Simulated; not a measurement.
# F on a TiAl(101) slab cut from the P4/mmm phase: a line through a two-coordinate scan, part 4 of 4

One line of a two-coordinate grid on F on a TiAl(101) slab cut from the P4/mmm phase (12 atoms of substrate and one adsorbate in a 2 × 1 cell): position of F13 along the second surface vector, from above Al11 is varied, at position of F13 along the first surface vector, from above Al11 = 0.333.

DFT PBE, scalar-relativistic, plane waves, PAW. Earlier steps stand in the parts before.

## 6. Point (2/6, 3/6) of the map's two axes

File input.yaml:

```yaml
crystal:
  lattice:
    - [5.6437148484, 0.0, 0.0]
    - [0.0, 4.9580382202, 0.0]
    - [0.0, 0.0, 20.1871503241]
  atoms:
    - { symbol: Ti, position: [0.0, 0.32392942, 0.198145847] }
    - { symbol: Ti, position: [0.5, 0.32392942, 0.198145847] }
    - { symbol: Al, position: [0.25, 0.82392942, 0.198145847] }
    - { symbol: Al, position: [0.75, 0.82392942, 0.198145847] }
    - { symbol: Ti, position: [0.0, 0.6376472326, 0.3123548605] }
    - { symbol: Ti, position: [0.5, 0.6376472326, 0.3123548605] }
    - { symbol: Al, position: [0.25, 0.1401678783, 0.3113266784] }
    - { symbol: Al, position: [0.75, 0.1401678783, 0.3113266784] }
    - { symbol: Ti, position: [0.0, 0.9594831316, 0.4225709848] }
    - { symbol: Ti, position: [0.5, 0.9594831316, 0.4225709848] }
    - { symbol: Al, position: [0.25, 0.4565330558, 0.4303306898] }
    - { symbol: Al, position: [0.75, 0.4565330558, 0.4303306898] }
    - { symbol: F, position: [0.4166666667, 0.9565330558, 0.5125235306] }
basis:
  ecutwfc: 420
kpoints:
  mp_grid: { grid: [5, 6, 1] }
hamiltonian:
  xc: pbe
  pseudopotentials: { kind: paw, paw: { folder: soft_1 } }
scf:
  occupations: { method: gaussian, width: 0.1 }
output:
  forces: true
  eigenvalues: true
relax:
  adjacent_minimum: "off"
  f_tol: 0.025
  max_steps: 16
  constraints:
    - { sites: [0, 1, 2, 3, 4, 5, 6, 7, 8, 9, 10, 11] }
    - { sites: [12], fix: xy }
efield:
  axis: 3
  dipole_correction: true
  ramp_width: 0.04
```

The run is started by

```bash
$ dft run input.yaml --threads 4 --pin off --max-ram 12288MiB --backend cpu --events-out ev --progress --plain --runs-dir out
```

The program printed:

```text
[... 67 lines left out ...]
SCF 4 converged in 3 iterations: F = -19031.561622 eV  dr2 = 5.12e-8
relax step   4: F+E_penalty+E_count = -19031.56162219 eV  Δ(F+E_penalty+E_count) = -1.029e-6 eV  max|allowed force component| = 1.377e-2 eV/Å  Δτ_max = 0.0000 Å  (3 SCF iters, accepted)
SCF converged after 3 iterations
Free energy (F): -19031.561622 eV
Harris-Foulkes:  -19031.561622 eV  (|F-HF|=1.50e-7)
Internal energy: -19031.492218 eV  (E = F + TS)
E sigma→0 (E₀):  -19031.526920 eV
Entropy (-TS):   -0.069404 eV (-5.339 meV/atom)
Fermi energy:    0.996538 eV
Dipole field:    D = -0.041581 V/Å  (p = -0.129803 e·Å, saw-weighted, corrected)
Work function:   Φ+ = 5.0344 eV   Φ− = 4.1950 eV
Levels:          The Fermi level and band energies are counted from a zero that moves with the ramp; work functions are not
--- Per-component energies (eV) ---
  E_band       = -1957.778149
  E_kinetic    = 2012.240983
  E_local      = -49522.262188  (includes V_loc(G=0)·N_el)
  E_nonlocal   = 516.031390
  E_hartree    = 23657.437743
  E_xc         = -994.555362
  E_vxc        = -1138.887982  (∫ρ·V_xc dr)
  E_paw        = -9275.696494  (= ΣΔE_a)
  E_vpaw       = -1137.381508  (= ΣTr[D̂ρ^β])
  E_aug_tail   = 0.000188  (compensation charges beyond the density's cutoff)
  E_efield     = 0.002699  (sawtooth field / dipole correction)
  E_vefield    = -2.393570  (∫n·V_field dr)
  E_ewald      = 14575.308823
  E_smearing   = -0.069404  (= −TS)
  E_closure    = -0.000000  (closes the sum)
  Σ components = -19031.561622   (vs F -19031.561622, Δ=0.00e0)
--- Forces (eV/Å), atoms counted from 1 ---
  atom   1  Ti    -0.01160508    -0.00217805     0.30212820
  atom   2  Ti     0.01630359     0.03794180     0.32698024
  atom   3  Al     0.01184679    -0.01386651    -0.28478061
  atom   4  Al    -0.01119226    -0.00987189    -0.29104505
  atom   5  Ti    -0.02448672     0.11539529    -0.03453066
  atom   6  Ti    -0.01890252    -0.37236451    -0.30798900
  atom   7  Al    -0.06754504     0.11739674    -0.03503789
  atom   8  Al     0.12776838     0.10673763    -0.09082406
  atom   9  Ti     0.14165810    -0.01390451     0.12446649
  atom  10  Ti     0.01028249     0.35895544     1.24895558
  atom  11  Al    -0.20646157    -0.07586309    -0.68373353
  atom  12  Al     0.22301615    -0.04193497    -0.28822887
  atom  13  F     -0.19067321    -0.20642902     0.01376569
  max |Σ_I F_I| component: 1.27e-4 eV/Å
--- Band table (eV; the first three rows and the last of 16) ---
  k-point 0: bands = ["-55.9945", "-55.8855", "-55.8762", "-55.8287", "-55.4865", "-55.4276", "-32.6089", "-32.3356", "-32.3332", "-32.3101", "-32.2800", "-32.2723", "-32.2301", "-32.1686", "-32.1372", "-32.0960", "-31.9289", "-31.9035", "-31.8745", "-31.8366", "-31.7730", "-31.6598", "-31.6086", "-31.4642", "-22.5600", "-7.4817", "-5.9891", "-4.6743", "-4.4781", "-4.2734", "-4.2669", "-3.3003", "-2.9579", "-2.3613", "-1.6982", "-1.3148", "-1.2304", "-1.1772", "-1.1445", "-0.9171", "-0.6731", "-0.6101", "-0.5751", "0.0703", "0.1654", "0.3574", "0.6514", "0.7845", "0.8441", "1.0138", "1.1257", "1.3823", "1.9924", "2.0940", "2.2311", "2.5400", "2.6315", "2.7063", "2.8264", "2.9575", "3.0169", "3.0564"]
[... 3 lines left out ...]
--- Relaxed structure (4 steps of the walk, 4 accepted, 0 SCFs on fresh bases) ---
  F+E_penalty+E_count = -19031.56162219 eV   max|allowed force component| = 1.377e-2 eV/Å
  atoms:
    - { symbol: Ti, position: [0.0, 0.32392942, 0.198145847] }
    - { symbol: Ti, position: [0.5, 0.32392942, 0.198145847] }
    - { symbol: Al, position: [0.25, 0.8239294200000001, 0.198145847] }
    - { symbol: Al, position: [0.75, 0.8239294200000001, 0.198145847] }
    - { symbol: Ti, position: [0.0, 0.6376472326, 0.3123548605] }
    - { symbol: Ti, position: [0.5, 0.6376472326, 0.3123548605] }
    - { symbol: Al, position: [0.25, 0.1401678783, 0.3113266784] }
    - { symbol: Al, position: [0.75, 0.1401678783, 0.3113266784] }
    - { symbol: Ti, position: [0.0, 0.9594831316000001, 0.4225709848] }
    - { symbol: Ti, position: [0.5, 0.9594831316000001, 0.4225709848] }
    - { symbol: Al, position: [0.25, 0.4565330558, 0.4303306898] }
    - { symbol: Al, position: [0.75, 0.4565330558, 0.4303306898] }
    - { symbol: F, position: [0.4166666667, 0.9565330558000001, 0.51099666420129] }
```

Run time: 61 s. Hardware: 4 threads of Arm Neoverse V1, shared host; peak memory 1.3 GiB.

The relaxation lowered the energy by 0.007 eV over 4 steps; the largest move was 0.03 Å.

Read from this run: work function 5.03 eV (top face), 4.19 eV (bottom face); dipole along +c -0.130 e·Å per cell.

## 7. Grid point (2/6, 4/6) of the map's two axes

input.yaml, as its differences from that of step 6:

```diff
@@ -18,3 +18,3 @@
     - { symbol: Al, position: [0.75, 0.4565330558, 0.4303306898] }
-    - { symbol: F, position: [0.4166666667, 0.9565330558, 0.5125235306] }
+    - { symbol: F, position: [0.4166666667, 1.1231997224, 0.5208953261] }
 basis:
```

The run is started by

```bash
$ dft run input.yaml --threads 4 --pin off --max-ram 12288MiB --backend cpu --events-out ev --progress --plain --runs-dir out
```

The program printed:

```text
[... 79 lines left out ...]
SCF 5 converged in 5 iterations: F = -19031.390938 eV  dr2 = 5.50e-8
relax step   5: F+E_penalty+E_count = -19031.39093767 eV  Δ(F+E_penalty+E_count) = -2.614e-4 eV  max|allowed force component| = 1.455e-3 eV/Å  Δτ_max = 0.0063 Å  (5 SCF iters, accepted)
SCF converged after 5 iterations
Free energy (F): -19031.390938 eV
Harris-Foulkes:  -19031.390938 eV  (|F-HF|=7.22e-8)
Internal energy: -19031.326285 eV  (E = F + TS)
E sigma→0 (E₀):  -19031.358612 eV
Entropy (-TS):   -0.064652 eV (-4.973 meV/atom)
Fermi energy:    1.079110 eV
Dipole field:    D = -0.030277 V/Å  (p = -0.094515 e·Å, saw-weighted, corrected)
Work function:   Φ+ = 4.8064 eV   Φ− = 4.1952 eV
Levels:          The Fermi level and band energies are counted from a zero that moves with the ramp; work functions are not
--- Per-component energies (eV) ---
  E_band       = -1953.241723
  E_kinetic    = 2012.618629
  E_local      = -49767.108833  (includes V_loc(G=0)·N_el)
  E_nonlocal   = 515.940134
  E_hartree    = 23781.845561
  E_xc         = -994.607529
  E_vxc        = -1138.982388  (∫ρ·V_xc dr)
  E_paw        = -9275.668823  (= ΣΔE_a)
  E_vpaw       = -1137.399685  (= ΣTr[D̂ρ^β])
  E_aug_tail   = 0.000202  (compensation charges beyond the density's cutoff)
  E_efield     = 0.001431  (sawtooth field / dipole correction)
  E_vefield    = -2.019494  (∫n·V_field dr)
  E_ewald      = 14695.652943
  E_smearing   = -0.064652  (= −TS)
  E_closure    = -0.000000  (closes the sum)
  Σ components = -19031.390938   (vs F -19031.390938, Δ=0.00e0)
--- Forces (eV/Å), atoms counted from 1 ---
  atom   1  Ti    -0.00197205     0.00359873     0.35072225
  atom   2  Ti     0.01048600     0.04345981     0.26984884
  atom   3  Al     0.01358783     0.00898729    -0.29713354
  atom   4  Al    -0.00343578     0.00540343    -0.28733441
  atom   5  Ti     0.00124665     0.13678137    -0.08941173
  atom   6  Ti     0.00990537    -0.34822978    -0.22035871
  atom   7  Al    -0.00563055     0.02434415     0.02808795
  atom   8  Al     0.06672483     0.02915055    -0.03810321
  atom   9  Ti    -0.02697827    -0.43010619    -0.01697670
  atom  10  Ti     0.05118753    -0.21913009     0.93737978
  atom  11  Al    -0.20208529     0.51477423    -0.32596955
  atom  12  Al     0.46950617     0.29812159    -0.30924370
  atom  13  F     -0.38253032    -0.06716602    -0.00145541
  max |Σ_I F_I| component: 5.19e-5 eV/Å
--- Band table (eV; the first three rows and the last of 16) ---
  k-point 0: bands = ["-55.9355", "-55.8072", "-55.7496", "-55.7485", "-55.4105", "-55.3441", "-32.5071", "-32.2546", "-32.2494", "-32.2332", "-32.2014", "-32.1696", "-32.1413", "-32.0918", "-32.0355", "-32.0030", "-31.8453", "-31.8364", "-31.7883", "-31.7636", "-31.6839", "-31.5871", "-31.5151", "-31.3790", "-22.9852", "-7.4223", "-6.0650", "-4.9901", "-4.9280", "-4.7544", "-4.0271", "-3.2103", "-2.8694", "-2.2615", "-1.5539", "-1.2420", "-1.1437", "-1.0644", "-1.0197", "-0.8116", "-0.5944", "-0.5790", "-0.5170", "0.1689", "0.2373", "0.4734", "0.7306", "0.8789", "0.9207", "1.1073", "1.2345", "1.5563", "1.9701", "2.2985", "2.3176", "2.5723", "2.7061", "2.7717", "2.9238", "3.0412", "3.0846", "3.1186"]
[... 3 lines left out ...]
--- Relaxed structure (5 steps of the walk, 5 accepted, 0 SCFs on fresh bases) ---
  F+E_penalty+E_count = -19031.39093767 eV   max|allowed force component| = 1.455e-3 eV/Å
  atoms:
    - { symbol: Ti, position: [0.0, 0.32392942, 0.198145847] }
    - { symbol: Ti, position: [0.5, 0.32392942, 0.198145847] }
    - { symbol: Al, position: [0.25, 0.8239294200000001, 0.198145847] }
    - { symbol: Al, position: [0.75, 0.8239294200000001, 0.198145847] }
    - { symbol: Ti, position: [0.0, 0.6376472326, 0.3123548605] }
    - { symbol: Ti, position: [0.5, 0.6376472326, 0.3123548605] }
    - { symbol: Al, position: [0.25, 0.1401678783, 0.3113266784] }
    - { symbol: Al, position: [0.75, 0.1401678783, 0.3113266784] }
    - { symbol: Ti, position: [0.0, 0.9594831316000001, 0.4225709848] }
    - { symbol: Ti, position: [0.5, 0.9594831316000001, 0.4225709848] }
    - { symbol: Al, position: [0.25, 0.4565330558, 0.4303306898] }
    - { symbol: Al, position: [0.75, 0.4565330558, 0.4303306898] }
    - { symbol: F, position: [0.4166666667, 1.1231997224, 0.5045937344895522] }
```

It took 86 s on 4 threads of Arm Neoverse V1, shared host; peak memory 1.3 GiB.

The relaxation lowered the energy by 0.448 eV over 5 steps; the largest move was 0.33 Å.

This gives work function 4.81 eV (top face), 4.20 eV (bottom face); dipole along +c -0.095 e·Å per cell.

## 8. Point (2/6, 5/6) of the map's two axes

input.yaml, as its differences from that of step 7:

```diff
@@ -18,3 +18,3 @@
     - { symbol: Al, position: [0.75, 0.4565330558, 0.4303306898] }
-    - { symbol: F, position: [0.4166666667, 1.1231997224, 0.5208953261] }
+    - { symbol: F, position: [0.4166666667, 1.2898663891, 0.4941456368] }
 basis:
```

The run is started by

```bash
$ dft run input.yaml --threads 4 --pin off --max-ram 12288MiB --backend cpu --events-out ev --progress --plain --runs-dir out
```

The program printed:

```text
[... 67 lines left out ...]
SCF 4 converged in 3 iterations: F = -19031.251543 eV  dr2 = 2.99e-8
relax step   4: F+E_penalty+E_count = -19031.25154330 eV  Δ(F+E_penalty+E_count) = -1.365e-6 eV  max|allowed force component| = 1.517e-2 eV/Å  Δτ_max = 0.0000 Å  (3 SCF iters, accepted)
SCF converged after 3 iterations
Free energy (F): -19031.251543 eV
Harris-Foulkes:  -19031.251543 eV  (|F-HF|=5.81e-8)
Internal energy: -19031.182401 eV  (E = F + TS)
E sigma→0 (E₀):  -19031.216972 eV
Entropy (-TS):   -0.069142 eV (-5.319 meV/atom)
Fermi energy:    1.207945 eV
Dipole field:    D = -0.011275 V/Å  (p = -0.035198 e·Å, saw-weighted, corrected)
Work function:   Φ+ = 4.4341 eV   Φ− = 4.2065 eV
Levels:          The Fermi level and band energies are counted from a zero that moves with the ramp; work functions are not
--- Per-component energies (eV) ---
  E_band       = -1944.068648
  E_kinetic    = 2014.986017
  E_local      = -50007.787427  (includes V_loc(G=0)·N_el)
  E_nonlocal   = 516.160179
  E_hartree    = 23905.343797
  E_xc         = -995.060233
  E_vxc        = -1139.583441  (∫ρ·V_xc dr)
  E_paw        = -9276.104303  (= ΣΔE_a)
  E_vpaw       = -1138.053921  (= ΣTr[D̂ρ^β])
  E_aug_tail   = 0.000209  (compensation charges beyond the density's cutoff)
  E_efield     = 0.000198  (sawtooth field / dipole correction)
  E_vefield    = -0.470242  (∫n·V_field dr)
  E_ewald      = 14811.279161
  E_smearing   = -0.069142  (= −TS)
  E_closure    = 0.000000  (closes the sum)
  Σ components = -19031.251543   (vs F -19031.251543, Δ=0.00e0)
--- Forces (eV/Å), atoms counted from 1 ---
  atom   1  Ti    -0.00905468     0.03520256     0.39920948
  atom   2  Ti    -0.00424453    -0.00778276     0.23884239
  atom   3  Al    -0.00290940     0.02283920    -0.31541342
  atom   4  Al     0.00593059     0.00661914    -0.31459337
  atom   5  Ti     0.11755008     0.08933988    -0.17199642
  atom   6  Ti     0.03276024    -0.19715509     0.21263387
  atom   7  Al     0.00472043    -0.04389134     0.09062277
  atom   8  Al     0.01062367    -0.04752542     0.03527192
  atom   9  Ti    -0.43508541    -0.52398016    -0.33360387
  atom  10  Ti     0.19858237     0.27434691     0.61373780
  atom  11  Al    -0.36222933     0.83303183    -0.24230277
  atom  12  Al     0.62880253     0.29703024    -0.22754713
  atom  13  F     -0.18544042    -0.73806939     0.01517145
  max |Σ_I F_I| component: 3.27e-5 eV/Å
--- Band table (eV; the first three rows and the last of 16) ---
  k-point 0: bands = ["-55.7076", "-55.6731", "-55.6168", "-55.5158", "-55.2649", "-55.2074", "-32.1554", "-32.1117", "-32.0627", "-32.0541", "-32.0117", "-32.0087", "-31.9625", "-31.9245", "-31.8962", "-31.8089", "-31.7094", "-31.6794", "-31.6222", "-31.5524", "-31.5474", "-31.4353", "-31.3742", "-31.2435", "-23.9268", "-7.3429", "-6.4682", "-5.7973", "-5.4720", "-5.1178", "-3.8253", "-3.0334", "-2.6630", "-2.0523", "-1.2716", "-1.1223", "-0.9871", "-0.9256", "-0.7786", "-0.4953", "-0.4378", "-0.4111", "-0.3720", "0.3044", "0.3770", "0.6392", "0.8747", "0.9697", "1.1415", "1.2418", "1.3871", "1.8020", "2.0811", "2.3908", "2.4596", "2.7166", "2.8103", "2.8587", "3.0484", "3.1498", "3.2658", "3.3097"]
[... 3 lines left out ...]
--- Relaxed structure (4 steps of the walk, 4 accepted, 0 SCFs on fresh bases) ---
  F+E_penalty+E_count = -19031.25154330 eV   max|allowed force component| = 1.517e-2 eV/Å
  atoms:
    - { symbol: Ti, position: [0.0, 0.32392942, 0.198145847] }
    - { symbol: Ti, position: [0.5, 0.32392942, 0.198145847] }
    - { symbol: Al, position: [0.25, 0.8239294200000001, 0.198145847] }
    - { symbol: Al, position: [0.75, 0.8239294200000001, 0.198145847] }
    - { symbol: Ti, position: [0.0, 0.6376472326, 0.3123548605] }
    - { symbol: Ti, position: [0.5, 0.6376472326, 0.3123548605] }
    - { symbol: Al, position: [0.25, 0.1401678783, 0.3113266784] }
    - { symbol: Al, position: [0.75, 0.1401678783, 0.3113266784] }
    - { symbol: Ti, position: [0.0, 0.9594831316000001, 0.4225709848] }
    - { symbol: Ti, position: [0.5, 0.9594831316000001, 0.4225709848] }
    - { symbol: Al, position: [0.25, 0.4565330558, 0.4303306898] }
    - { symbol: Al, position: [0.75, 0.4565330558, 0.4303306898] }
    - { symbol: F, position: [0.4166666667, 1.2898663891, 0.4965602752030095] }
```

Run time: 61 s. Hardware: 4 threads of Arm Neoverse V1, shared host; peak memory 1.3 GiB.

Over 4 steps the energy fell by 0.011 eV, and no atom moved more than 0.05 Å.

From the log: work function 4.43 eV (top face), 4.21 eV (bottom face); dipole along +c -0.035 e·Å per cell.

## 9. Results

The summary covers parts 1 to 4.

```
position of F13 along the second surface vector, from above Al11  step  energy (eV)  slope (eV per unit fraction)  height above the surface (Å)  work function of the top face (eV)  dipole moment (e·Å)
                                                           0.000     3         0.74                          −0.3                          1.53                                4.77               −0.088
                                                           0.167     4         0.28                          −4.3                          1.36                                4.52               −0.051
                                                           0.333     5         0.00                          −0.1                          1.48                                4.78               −0.090
                                                           0.500     6         0.07                           1.0                          1.63                                5.03               −0.130
                                                           0.667     7         0.24                           0.3                          1.50                                4.81               −0.095
                                                           0.833     8         0.38                           3.7                          1.34                                4.43               −0.035
```

Energies count from the lowest point of the line. Slopes come from the forces (and the stress, where the cell changes), not from differences of energies.

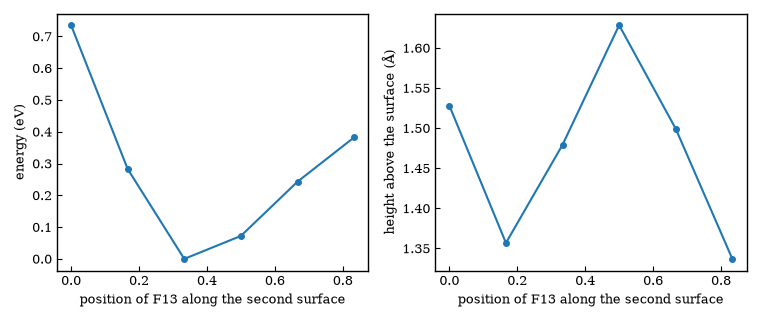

Energy and height above the surface along the line.

The lowest point computed on the line is at 0.333. A fit to energies and slopes at the lowest point and its two neighbours puts the minimum at 0.3400, with a curvature of about 8.7 eV per (unit fraction)². The highest point computed, at 0.000, lies 0.74 eV above the lowest. This is one cut through a surface in two coordinates; the map's lowest point lies off it. The final runs have no spin polarisation, so a magnetic state may lie lower.
